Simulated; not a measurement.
# Bands by layer and vacuum level of the (100) face of CsCl-type TiAu (10-atom slab), part 4 of 4

Wanted: the bands by layer, the work function or ionisation potential, and valence spectra of the (100) face of CsCl-type TiAu (10-atom slab). Spin–orbit coupling is left out of the bands unless a step names it.

DFT, LDA, plane-wave PAW, default files, scalar-relativistic.

So far, work function, upper face (eV): step 3 (relaxation) 5.29; step 4 (layer-resolved bands, DOS and potential) 5.29.

## Step 5: Constant-energy maps

Analysers record intensity over the zone at fixed energy, so the same weights are taken on a square grid of wave vectors.

Contents of input.yaml:

```yaml
crystal:
  lattice:
    - [3.254, 0.0, 0.0]
    - [0.0, 3.254, 0.0]
    - [0.0, 0.0, 28.643]
  atoms:
    - { symbol: Au, position: [1.0, 1.0, 0.729165032] }
    - { symbol: Ti, position: [0.5, 0.5, 0.6816932306] }
    - { symbol: Au, position: [1.0, 1.0, 0.6227160646] }
    - { symbol: Ti, position: [0.5, 0.5, 0.5721931658] }
    - { symbol: Au, position: [1.0, 1.0, 0.519766714] }
    - { symbol: Ti, position: [0.5, 0.5, 0.465792772] }
    - { symbol: Au, position: [1.0, 1.0, 0.414795936] }
    - { symbol: Ti, position: [0.5, 0.5, 0.357993227] }
    - { symbol: Au, position: [1.0, 1.0, 0.301190518] }
    - { symbol: Ti, position: [0.5, 0.5, 0.244387809] }
kpoints:
  mp_grid: { grid: [12, 12, 1] }
scf:
  occupations: { method: fermi_dirac, width: 0.05 }
  n_extra_bands: 11
hamiltonian:
  xc: lda
  pseudopotentials: { kind: paw }
output:
  forces: true
  write_potential: true
  volumetric_format: []
  eigenstates:
    kpoints:
      - [0.3800854, 0.3800854, 0.0]
      - [0.4575748, 0.3800854, 0.0]
      - [-0.4649359, 0.3800854, 0.0]
      - [-0.3874466, 0.3800854, 0.0]
      - [-0.3099573, 0.3800854, 0.0]
      - [-0.232468, 0.3800854, 0.0]
      # [... 37 more points ...]
      - [0.0, -0.0774893, 0.0]
      - [0.0, 0.0, 0.0]
    e_range: [-3.0, 1.5]
    unfold:
      supercell_matrix: [[1, 0, 0], [0, 1, 0], [0, 0, 1]]
      layers:
        axis: 3
        edges: [0.104738, 0.329592, 0.409815, 0.563738, 0.652204, 0.868814]
efield:
  axis: 3
  dipole_correction: true
```

Run with:

```sh
> dft run input.yaml --threads 4 --pin off --max-ram 14336MiB --backend cpu --events-out ev --progress --plain --runs-dir out
```

Numbers of over 12 decimals in the logs are rounded to 6 here.

Output:

```text
[...]
Crystal: 10 atoms, lattice volume = 303.287 Å³
Basis set: ecut = 420 eV, 5975 PW (Γ)
Bands: 89, of which v1, the nominal top of the filled ones, is band 78 counted from 1 (77 counted from 0)
Symmetry: 8 space group operations
[...]
k-points: 28 of 144
[...]
SCF iter   1: F=—  HF=-76576.871771 eV  |F-HF|=—  |Δ(HF+E_count)|=         —  Δρ=1.00e-2  dr2=5.91e0  ethr=1.77e-3  p=-0.083 e·Å  D=-4.95e-2 V/Å  ΔV_dip=1.42 eV  dr2_dipole=4.64e0  V_vac-E_F(+/−)=5.35/3.95 eV  ⟨swp⟩=7.6  Hψ=9622  notcnv=0
[...]
SCF iter   9: F=-76576.845077 eV  HF=-76576.845077 eV  |F-HF|=2.12e-9  |Δ(HF+E_count)|=   4.19e-9  Δρ=3.12e-6  dr2=5.13e-8  ethr=6.45e-11  p=-0.070 e·Å  D=-4.18e-2 V/Å  ΔV_dip=1.20 eV  dr2_dipole=8.20e-9  V_vac-E_F(+/−)=5.29/4.09 eV  ⟨swp⟩=14.1  Hψ=21390  notcnv=0
[...]
SCF 1 converged in 9 iterations: F = -76576.845077 eV  dr2 = 5.13e-8
[...]
SCF converged after 9 iterations
Free energy (F): -76576.845077 eV
[...]
Internal energy: -76576.681795 eV  (E = F + TS)
E sigma→0 (E₀):  -76576.763436 eV
Entropy (-TS):   -0.163282 eV (-16.328 meV/atom)
Fermi energy:    7.704931 eV
Dipole field:    D = -0.041933 V/Å  (p = -0.070283 e·Å, saw-weighted, corrected)
Work function:   Φ+ = 5.2894 eV   Φ− = 4.0881 eV
[...]
--- Forces (eV/Å), atoms counted from 1 ---
  atom   1  Au    -0.00000000     0.00000000     0.00021044
  atom   2  Ti    -0.00000000     0.00000000     0.02297589
  atom   3  Au    -0.00000000     0.00000000    -0.02798221
  atom   4  Ti     0.00000000     0.00000000     0.01180548
  atom   5  Au    -0.00000000     0.00000000     0.00297695
  atom   6  Ti     0.00000000     0.00000000     0.00118655
  atom   7  Au    -0.00000000     0.00000000    -0.36255568
  atom   8  Ti    -0.00000000     0.00000000    -0.31707122
  atom   9  Au    -0.00000000     0.00000000    -0.48534111
  atom  10  Ti    -0.00000000     0.00000000     1.15370912
  max |Σ_I F_I| component: 8.58e-5 eV/Å
--- Band table (eV; the first three rows and the last of 28) ---
  k-point 0: bands = [... 74 lower, 7.4989, 7.5830, 7.7489, 7.7813, 7.8462, 7.8714, 7.8714, 7.9736, ... 7 higher]
  k-point 1: bands = [... 74 lower, 7.5419, 7.5612, 7.7282, 7.7986, 7.8182, 7.9419, 7.9637, 8.0095, ... 7 higher]
  k-point 2: bands = [... 74 lower, 7.5330, 7.6114, 7.6817, 7.7709, 7.8269, 7.9430, 8.0512, 8.0784, ... 7 higher]
  k-point 27: bands = [... 74 lower, 6.4044, 6.4044, 6.8513, 6.8513, 8.0410, 8.0410, 8.2685, 8.5466, ... 7 higher]
```

The job ended after 85 s (4 threads of Arm Neoverse V1, shared host; peak memory 1.3 GiB; 5.5 min of CPU time).

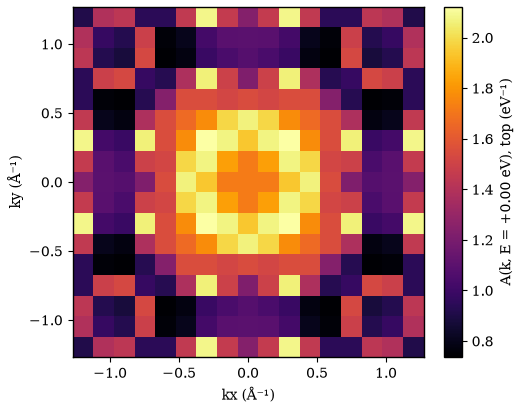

A(k, E = +0.00 eV), top over kx and ky. Zero: Fermi level; centre [0, 0, 0]; axes [1, 0, 0], [0, 1, 0].

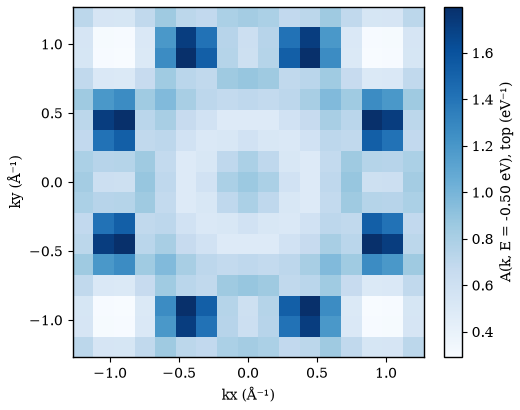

A(k, E = -0.50 eV), top over kx and ky. Zero: Fermi level; centre [0, 0, 0]; axes [1, 0, 0], [0, 1, 0].

Levels are drawn here with a half width of 0.2 eV, so heights of A(k,E) don't compare between steps with other widths.

In the map at +0.00 eV the intensity peaks 0.42 Å⁻¹ from the map's centre (the map runs past the first zone), and 100 % of the points pass 30 % of that peak; the grid step of 0.15 Å⁻¹ is coarse against sharp contours.

## Step 6: Results

```json
{
 "work function": "5.29 eV (other face 4.09 eV)",
 "Au 5d centre of the filled part above −10 eV, from the plotted curve, layer 1": "-4.48 eV",
 "Au 5d centre of the filled part above −10 eV, from the plotted curve, layer 3": "-5.05 eV",
 "Au 5d centre of the filled part above −10 eV, from the plotted curve, middle": "-5.13 eV",
 "Ti 3d centre of the filled part above −10 eV, from the plotted curve, middle": "-2.24 eV"
}
```

**Reading.** The Fermi level of the (100) face of CsCl-type TiAu (10-atom slab) lies 5.29 eV (other face 4.09 eV) below the vacuum. Only the strongest levels a point were stored, too few to count surface states. At 21.2 eV the valence spectrum has its highest listed peaks within 10.4 eV at 0.1 eV (Ti 3d), 4.8 eV (Au 5d) and 5.2 eV (Au 5d). At 1486.7 eV the valence spectrum has its highest listed peaks within 10.4 eV at 4.8 eV (Au 5d) and 5.2 eV (Au 5d). The shell named is the one with most of the intensity, cross sections included, not always the one with most states there. Semilocal functionals put filled localised shells such as Au 5d too near the top of the filled states. Small or evenly spaced maxima in the DOS and spectra can be ripples of the k-mesh or the slab's few quantum-well levels. Spin–orbit coupling is left out, which matters for the heavy atoms here. The slab's own atoms span 13.9 Å, so bulk bands appear as a few quantum-well levels, and states of the two faces can mix. The program warns of density or levels in the vacuum in some of these runs, so vacuum levels and energy differences can be a little off.

[Logs are printed without paths, hosts, clocks, repeated set-up lines and the standing remarks that a program may print on its own settings, such as how far it seeks lower states.]

[Hosts, paths, dates, database ids (printed as entryN), source tags and the programs' standing remarks are cut or masked in the printed files.]

[Maps of the electrostatic potential energy from the program leave out the sawtooth potential of an applied field or a dipole correction, so their vacuum need not be flat; work functions include it.]
